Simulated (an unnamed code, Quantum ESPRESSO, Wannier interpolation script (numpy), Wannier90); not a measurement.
# Berry curvature and Hall response of CrO2, part 2 of 3

Wanted: a Wannier model of CrO2 with spin–orbit coupling, checked against the run, and its Hall response.

Quantum ESPRESSO and Wannier90; PBE, plane waves, spinors with spin–orbit coupling; Wannier interpolation.

So far. Step 2 (SCF on spinors): The run ends ferromagnetic, in the typed pattern.

## Step 6: Subspace and localisation

Level of this step: PBE plane-wave DFT on spinors with spin-orbit coupling, PseudoDojo norm-conserving fully relativistic potentials; Wannier functions (Wannier90).

Wannier90 first disentangles the subspace, then fixes the gauge.

w.win reads:

```
num_wann = 56
num_bands = 86
exclude_bands = 1-16
dis_win_max = 36.06
dis_froz_max = 12.86
dis_num_iter = 200
dis_conv_tol = 1e-7
dis_mix_ratio = 0.8
num_iter = 200
conv_tol = 1e-6
conv_window = 4
num_print_cycles = 50
guiding_centres = true
spinors = true
spn_formatted = true
write_u_matrices = true
begin projections
f=0.000000,0.000000,0.000000:s;d
f=0.500000,0.500000,0.500000:s;d
f=0.301000,0.301000,0.000000:s;p
f=0.199000,0.801000,0.500000:s;p
f=0.699000,0.699000,0.000000:s;p
f=0.801000,0.199000,0.500000:s;p
end projections
begin unit_cell_cart
ang
 4.42100000 0.00000000 0.00000000
 0.00000000 4.42100000 0.00000000
 0.00000000 0.00000000 2.91700000
end unit_cell_cart
begin atoms_frac
Cr 0.00000000 0.00000000 0.00000000
Cr 0.50000000 0.50000000 0.50000000
O 0.30100000 0.30100000 0.00000000
O 0.19900000 0.80100000 0.50000000
O 0.69900000 0.69900000 0.00000000
O 0.80100000 0.19900000 0.50000000
end atoms_frac
mp_grid = 3 3 4
begin kpoints
 0.0000000000 0.0000000000 0.0000000000
 0.0000000000 0.0000000000 0.2500000000
 0.0000000000 0.0000000000 0.5000000000
 ... (the rest of the uniform mesh)
end kpoints
```

The run is started by

```bash
> OMP_NUM_THREADS=1 mpirun -n 8 wannier90.x w > wannier90.out
```

Output:

```text
[excerpt: banners, tables of k-points and intermediate centres left out]
                                    SYSTEM
                                    ------
                              Lattice Vectors (Ang)
                    a_1     4.421000   0.000000   0.000000
                    a_2     0.000000   4.421000   0.000000
                    a_3     0.000000   0.000000   2.917000
                   Unit Cell Volume:      57.01347  (Ang^3)
                        Reciprocal-Space Vectors (Ang^-1)
                    b_1     1.421214   0.000000   0.000000
                    b_2     0.000000   1.421214   0.000000
                    b_3     0.000000   0.000000   2.153989
 *----------------------------------------------------------------------------*
 |   Site       Fractional Coordinate          Cartesian Coordinate (Ang)     |
 +----------------------------------------------------------------------------+
 | cr   1   0.00000   0.00000   0.00000   |    0.00000   0.00000   0.00000    |
 | cr   2   0.50000   0.50000   0.50000   |    2.21050   2.21050   1.45850    |
 | o    1   0.30100   0.30100   0.00000   |    1.33072   1.33072   0.00000    |
 | o    2   0.19900   0.80100   0.50000   |    0.87978   3.54122   1.45850    |
 | o    3   0.69900   0.69900   0.00000   |    3.09028   3.09028   0.00000    |
 | o    4   0.80100   0.19900   0.50000   |    3.54122   0.87978   1.45850    |
 *----------------------------------------------------------------------------*
                                ------------
                                K-POINT GRID
                                ------------
             Grid size =  3 x  3 x  4      Total points =   36
[... cut ...]
  WF centre and spread   24  (  2.210500,  2.210500,  1.458500 )     0.48163150
  WF centre and spread   25  (  1.135050,  1.135178, -0.157251 )     0.45157160
  WF centre and spread   26  (  1.135050,  1.135178,  0.157251 )     0.45157160
  WF centre and spread   27  (  1.292804,  1.292635,  0.314865 )     0.46690407
  WF centre and spread   28  (  1.292804,  1.292635, -0.314865 )     0.46690409
  WF centre and spread   29  (  1.629704,  1.272327, -0.076838 )     0.48815448
  WF centre and spread   30  (  1.629704,  1.272327,  0.076838 )     0.48815448
  WF centre and spread   31  (  1.272302,  1.629722, -0.076618 )     0.48817805
  WF centre and spread   32  (  1.272302,  1.629722,  0.076618 )     0.48817805
  WF centre and spread   33  (  1.075620,  3.345510,  1.615296 )     0.45156473
  WF centre and spread   34  (  1.075620,  3.345510,  1.301704 )     0.45156473
  WF centre and spread   35  (  0.917358,  3.503471,  1.143608 )     0.46696159
  WF centre and spread   36  (  0.917358,  3.503471,  1.773392 )     0.46696160
  WF centre and spread   37  (  0.580870,  3.482729,  1.535580 )     0.48816229
  WF centre and spread   38  (  0.580870,  3.482729,  1.381420 )     0.48816229
  WF centre and spread   39  (  0.938297,  3.840149,  1.535355 )     0.48818616
  WF centre and spread   40  (  0.938297,  3.840149,  1.381645 )     0.48818616
  WF centre and spread   41  (  3.285950,  3.285822,  0.157251 )     0.45157159
  WF centre and spread   42  (  3.285950,  3.285822, -0.157251 )     0.45157160
  WF centre and spread   43  (  3.128196,  3.128365, -0.314865 )     0.46690409
  WF centre and spread   44  (  3.128196,  3.128365,  0.314865 )     0.46690408
  WF centre and spread   45  (  2.791296,  3.148673,  0.076838 )     0.48815448
  WF centre and spread   46  (  2.791296,  3.148673, -0.076838 )     0.48815447
  WF centre and spread   47  (  3.148698,  2.791278,  0.076618 )     0.48817805
  WF centre and spread   48  (  3.148698,  2.791278, -0.076618 )     0.48817805
  WF centre and spread   49  (  3.345380,  1.075490,  1.301705 )     0.45156473
  WF centre and spread   50  (  3.345380,  1.075490,  1.615296 )     0.45156473
  WF centre and spread   51  (  3.503642,  0.917529,  1.773392 )     0.46696162
  WF centre and spread   52  (  3.503642,  0.917529,  1.143608 )     0.46696160
  WF centre and spread   53  (  3.840130,  0.938271,  1.381420 )     0.48816229
  WF centre and spread   54  (  3.840130,  0.938271,  1.535580 )     0.48816229
  WF centre and spread   55  (  3.482703,  0.580851,  1.381645 )     0.48818616
  WF centre and spread   56  (  3.482703,  0.580851,  1.535355 )     0.48818616
  Sum of centres and spreads ( 97.262000, 97.262000, 40.838000 )    32.50507666
         Spreads (Ang^2)       Omega I      =    28.641939069
        ================       Omega D      =     0.001157384
                               Omega OD     =     3.861980310
    Final Spread (Ang^2)       Omega Total  =    32.505076762
 Writing checkpoint file w.chk... done
 *---------------------------------------------------------------------------*
 |                               PLOTTING                                    |
 *---------------------------------------------------------------------------*
 *===========================================================================*
 *===========================================================================*
 All done: wannier90 exiting
```

This step gave:

| Property | Result |
| --- | --- |
| gauge-invariant spread | 28.64 Å² |
| diagonal spread | 0.001157 Å² |
| off-diagonal spread | 3.862 Å² |
| total spread | 32.51 Å² |

## Step 7: Check of the interpolation

Before any sum the model is held against the path.

w.win reads:

```
(the same file with)
geninterp = true
```

The run is started by

```bash
> OMP_NUM_THREADS=1 postw90.x w > geninterp.out
```

Output:

```text
[excerpt: banners, tables of k-points and intermediate centres left out]
                                    SYSTEM
                                    ------
                              Lattice Vectors (Ang)
                    a_1     4.421000   0.000000   0.000000
                    a_2     0.000000   4.421000   0.000000
                    a_3     0.000000   0.000000   2.917000
                   Unit Cell Volume:      57.01347  (Ang^3)
                        Reciprocal-Space Vectors (Ang^-1)
                    b_1     1.421214   0.000000   0.000000
                    b_2     0.000000   1.421214   0.000000
                    b_3     0.000000   0.000000   2.153989
 *----------------------------------------------------------------------------*
 |   Site       Fractional Coordinate          Cartesian Coordinate (Ang)     |
 +----------------------------------------------------------------------------+
 | cr   1   0.00000   0.00000   0.00000   |    0.00000   0.00000   0.00000    |
 | cr   2   0.50000   0.50000   0.50000   |    2.21050   2.21050   1.45850    |
 | o    1   0.30100   0.30100   0.00000   |    1.33072   1.33072   0.00000    |
 | o    2   0.19900   0.80100   0.50000   |    0.87978   3.54122   1.45850    |
 | o    3   0.69900   0.69900   0.00000   |    3.09028   3.09028   0.00000    |
 | o    4   0.80100   0.19900   0.50000   |    3.54122   0.87978   1.45850    |
 *----------------------------------------------------------------------------*
 *-------------------------------- POSTW90 -----------------------------------*
 |  Number of Wannier Functions               :                56             |
 |  Number of electrons per state             :                 1             |
 |  Scissor shift applied to conduction bands :             0.000             |
[... cut ...]
 *----------------------------------------------------------------------------*
 *----------------------------------------------------------------------------*
 *------------------------Generic Band Interpolation--------------------------*
 |  Compute Properties at given k-points      :                 T             |
 |  Calculate band gradients                  :                 F             |
 |  Write data into a single file             :                 T             |
 *----------------------------------------------------------------------------*
 *---------------------------------- K-MESH ----------------------------------*
 +----------------------------------------------------------------------------+
 |                    Distance to Nearest-Neighbour Shells                    |
 |                    ------------------------------------                    |
 |          Shell             Distance (Ang^-1)          Multiplicity         |
 |          -----             -----------------          ------------         |
 +----------------------------------------------------------------------------+
 | The b-vectors are chosen automatically                                     |
 | The following shells are used:                       1,  2                 |
 +----------------------------------------------------------------------------+
 |                        Shell   # Nearest-Neighbours                        |
 |                        -----   --------------------                        |
 |                          1               4                                 |
 |                          2               2                                 |
 +----------------------------------------------------------------------------+
 | Completeness relation is fully satisfied [Eq. (B1), PRB 56, 12847 (1997)]  |
 +----------------------------------------------------------------------------+
 |                  b_k Vectors (Ang^-1) and Weights (Ang^2)                  |
 |                  ----------------------------------------                  |
 |            No.         b_k(x)      b_k(y)      b_k(z)        w_b           |
 |            ---        --------------------------------     --------        |
 +----------------------------------------------------------------------------+
 |                           b_k Directions (Ang^-1)                          |
 |                           -----------------------                          |
 |            No.           x           y           z                         |
 |            ---        --------------------------------                     |
 +----------------------------------------------------------------------------+
 Reading restart information from file w.chk :
 written on   at 01:00:50 ... done
 *---------------------------------------------------------------------------*
 |                      Generic Band Interpolation routines                  |
 *---------------------------------------------------------------------------*
 |                                All done.                                  |
 *---------------------------------------------------------------------------*
 *===========================================================================*
 *===========================================================================*
 All done: postw90 exiting
[key lines of the parts left out:]
|  Fermi energy (eV)                         :             0.000             |
```

Hardware: 1 MPI rank.

Wannier model against the run's bands. The electronic bands at the labelled points (eV, zero at the Fermi level; # counts the bands kept):

| point | #23 | #24 | #25 | #26 | #27 | #28 | #29 | #30 |
| --- | --- | --- | --- | --- | --- | --- | --- | --- |
| Γ | -1.23 | -1.18 | -1.17 | -0.94 | -0.61 | 1.08 | 1.15 | 1.21 |
| X | -0.86 | -0.86 | -0.30 | -0.30 | 0.34 | 0.34 | 1.79 | 1.79 |
| M | -1.56 | -1.56 | -1.15 | -1.15 | 0.91 | 0.91 | 1.16 | 1.16 |
| Γ | -1.23 | -1.18 | -1.17 | -0.94 | -0.61 | 1.08 | 1.15 | 1.21 |
| Z | -0.71 | -0.71 | 0.04 | 0.04 | 0.73 | 0.73 | 1.86 | 1.86 |
| R | -1.47 | -1.47 | -0.71 | -0.71 | 0.87 | 0.87 | 0.94 | 0.94 |

The same for DFT:

| point | #23 | #24 | #25 | #26 | #27 | #28 | #29 | #30 |
| --- | --- | --- | --- | --- | --- | --- | --- | --- |
| Γ | -1.23 | -1.18 | -1.17 | -0.94 | -0.62 | 1.08 | 1.15 | 1.21 |
| X | -0.86 | -0.86 | -0.31 | -0.31 | 0.34 | 0.34 | 1.80 | 1.80 |
| M | -1.56 | -1.56 | -1.15 | -1.15 | 0.91 | 0.91 | 1.16 | 1.16 |
| Γ | -1.23 | -1.18 | -1.17 | -0.94 | -0.62 | 1.08 | 1.15 | 1.21 |
| Z | -0.71 | -0.71 | 0.04 | 0.04 | 0.73 | 0.73 | 1.86 | 1.86 |
| R | -1.46 | -1.46 | -0.71 | -0.71 | 0.88 | 0.88 | 0.94 | 0.94 |

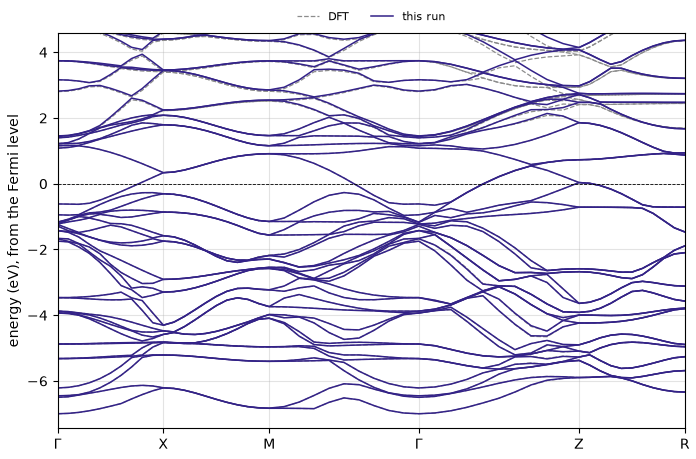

Electronic bands along the path; dashed: DFT.

This step gave:

| Property | Result |
| --- | --- |
| miss along the path near the Fermi energy, r.m.s. | 0.0024 eV |
| miss along the path near the Fermi energy, largest | 0.0234 eV |

## Step 8: Hall conductivity by postw90

postw90 sums the same curvature point by point at zero temperature, here on a coarse mesh as a check of size and sign.

w.win reads:

```
(the same file with)
berry = true
berry_task = ahc
berry_kmesh = 18 18 24
berry_curv_adpt_kmesh = 3
berry_curv_adpt_kmesh_thresh = 100
fermi_energy_min = 9.8560
fermi_energy_max = 11.8560
fermi_energy_step = 0.1
```

The run is started by

```bash
> OMP_NUM_THREADS=1 mpirun -n 8 postw90.x w > ahc.out
```

Output:

```text
[excerpt: banners, tables of k-points and intermediate centres left out]
                                    SYSTEM
                                    ------
                              Lattice Vectors (Ang)
                    a_1     4.421000   0.000000   0.000000
                    a_2     0.000000   4.421000   0.000000
                    a_3     0.000000   0.000000   2.917000
                   Unit Cell Volume:      57.01347  (Ang^3)
                        Reciprocal-Space Vectors (Ang^-1)
                    b_1     1.421214   0.000000   0.000000
                    b_2     0.000000   1.421214   0.000000
                    b_3     0.000000   0.000000   2.153989
 *----------------------------------------------------------------------------*
 |   Site       Fractional Coordinate          Cartesian Coordinate (Ang)     |
 +----------------------------------------------------------------------------+
 | cr   1   0.00000   0.00000   0.00000   |    0.00000   0.00000   0.00000    |
 | cr   2   0.50000   0.50000   0.50000   |    2.21050   2.21050   1.45850    |
 | o    1   0.30100   0.30100   0.00000   |    1.33072   1.33072   0.00000    |
 | o    2   0.19900   0.80100   0.50000   |    0.87978   3.54122   1.45850    |
 | o    3   0.69900   0.69900   0.00000   |    3.09028   3.09028   0.00000    |
 | o    4   0.80100   0.19900   0.50000   |    3.54122   0.87978   1.45850    |
 *----------------------------------------------------------------------------*
 *-------------------------------- POSTW90 -----------------------------------*
 |  Number of Wannier Functions               :                56             |
 |  Number of electrons per state             :                 1             |
 |  Scissor shift applied to conduction bands :             0.000             |
[... cut ...]
 ==========    28.0777    -0.3025     0.0000
 Fermi energy (ev):   10.8560
  Points triggering refinement:    0( 0.00%)
 AHC (S/cm)       x          y          z
 ==========    60.7415    -1.8441     0.0000
 Fermi energy (ev):   10.9560
  Points triggering refinement:    8( 0.10%)
 AHC (S/cm)       x          y          z
 ==========    61.3846     2.4994    -0.0000
 Fermi energy (ev):   11.0560
  Points triggering refinement:    0( 0.00%)
 AHC (S/cm)       x          y          z
 ==========    37.8449    -0.8664     0.0000
 Fermi energy (ev):   11.1560
  Points triggering refinement:    0( 0.00%)
 AHC (S/cm)       x          y          z
 ==========    50.6724    -1.2462    -0.0000
 Fermi energy (ev):   11.2560
  Points triggering refinement:    0( 0.00%)
 AHC (S/cm)       x          y          z
 ==========    29.5955     0.7040     0.0000
 Fermi energy (ev):   11.3560
  Points triggering refinement:    4( 0.05%)
 AHC (S/cm)       x          y          z
 ==========    26.9116     1.5949     0.0000
 Fermi energy (ev):   11.4560
  Points triggering refinement:    6( 0.08%)
 AHC (S/cm)       x          y          z
 ==========    66.0409     0.8568     0.0002
 Fermi energy (ev):   11.5560
  Points triggering refinement:    8( 0.10%)
 AHC (S/cm)       x          y          z
 ==========    95.5605    -1.7948     0.0000
 Fermi energy (ev):   11.6560
  Points triggering refinement:   10( 0.13%)
 AHC (S/cm)       x          y          z
 ==========    50.3839   -15.6631    -0.0000
 Fermi energy (ev):   11.7560
  Points triggering refinement:    6( 0.08%)
 AHC (S/cm)       x          y          z
 ==========   106.1954    -0.4979    -0.0000
 Fermi energy (ev):   11.8560
  Points triggering refinement:    0( 0.00%)
 AHC (S/cm)       x          y          z
 ==========   -12.2733    -0.1417     0.0000
 *===========================================================================*
 *===========================================================================*
 All done: postw90 exiting
```

T = 0 K, mesh [18, 18, 24]. The anomalous Hall conductivity by shift of the Fermi energy, zero at the Fermi energy typed for the model:

| shift of the Fermi energy (eV) | yz (S/cm) | zx (S/cm) | xy (S/cm) |
| --- | --- | --- | --- |
| -1.000 | 80.6 | 2.7 | 0 |
| -0.900 | 149 | 0.7 | 0 |
| -0.800 | 214 | -0.7 | 0 |
| -0.700 | -103 | -5.8 | -2.7 |
| -0.600 | -65.8 | -1.2 | 0 |
| -0.500 | -12.8 | 2.8 | 0 |
| -0.400 | 13.2 | 6.4 | 0 |
| -0.300 | 20.1 | 13.5 | 0 |
| -0.200 | 91.8 | -0.2 | 0 |
| -0.100 | 28.1 | -0.3 | 0 |
| 0.000 | 60.7 | -1.8 | 0 |
| 0.100 | 61.4 | 2.5 | 0 |
| 0.200 | 37.8 | -0.9 | 0 |
| 0.300 | 50.7 | -1.2 | 0 |
| 0.400 | 29.6 | 0.7 | 0 |
| 0.500 | 26.9 | 1.6 | 0 |
| 0.600 | 66 | 0.9 | 0 |
| 0.700 | 95.6 | -1.8 | 0 |
| 0.800 | 50.4 | -15.7 | 0 |
| 0.900 | 106 | -0.5 | 0 |
| 1.000 | -12.3 | -0.1 | 0 |

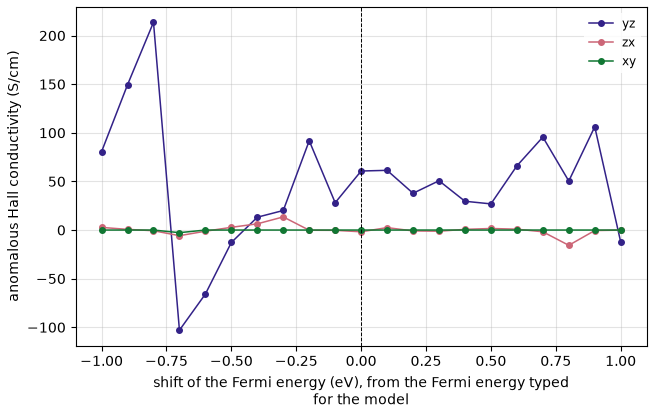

Anomalous Hall conductivity against shift of the Fermi energy.

The scan is centred on the Fermi energy typed for the model. At zero temperature and on this coarse mesh it is a rough check: at zero shift it gives (61, -2, 0) S/cm, and the dense sum at 300 K, made further on, gives (206, 0, 0) at a Fermi energy moved by -18 meV. The two lie far apart, so the check confirms nothing.

[end of part 2 of 3]

[Logs and program files are shortened in this print: banners, set-up blocks, solver, clock and traceback lines can be left out without a mark of their own.]

[Logs are printed without paths, hosts, clocks, repeated set-up lines and the standing remarks that a program may print on its own settings, such as how far it seeks lower states.]

[Hosts, paths, dates, database ids (printed as entryN), source tags and the programs' standing remarks are cut or masked in the printed files.]

[Where a cell is said to come from a database of computed structures, the database is the Materials Project.]

[Lattice constants of own cells that a recipe calls measured were typed without a cited source.]

[This study's Quantum ESPRESSO runs used version 7.5.]
